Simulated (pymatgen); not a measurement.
# Reading strain from powder lines: SrCl₂

SrCl₂ (space group Fm3̄m, No. 225); a = 6.977 Å. Kinematic patterns for Cu Kα₁ radiation (1.5406 Å), computed for this cell and for copies with all axes scaled by +1.0 % and +2.0 %.

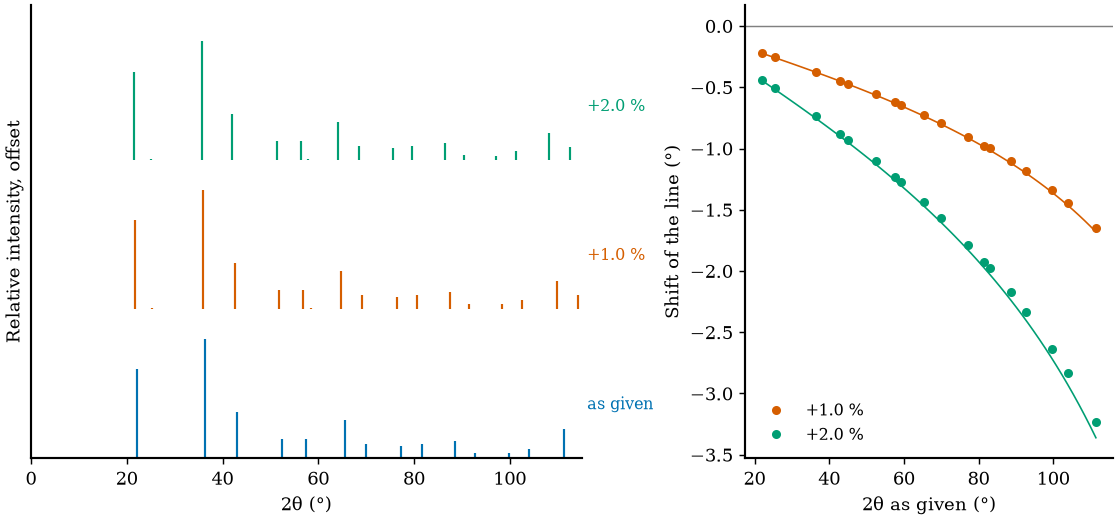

When every axis grows by 2.0 %, (111) at 22.05° moves by −0.44° and (642) at 111.42° by −3.23°. Differentiating Bragg's law gives Δ(2θ) = −2 tan θ · Δd/d (the curves on the right), so the same strain shifts lines at high angles most. That's why lattice constants are best taken from them.

Measured cost of the runs behind these results (pymatgen, X-ray powder pattern, SrCl2): 3 runs, 1.3 s each, on 1 thread of Arm Neoverse V2, shared host.
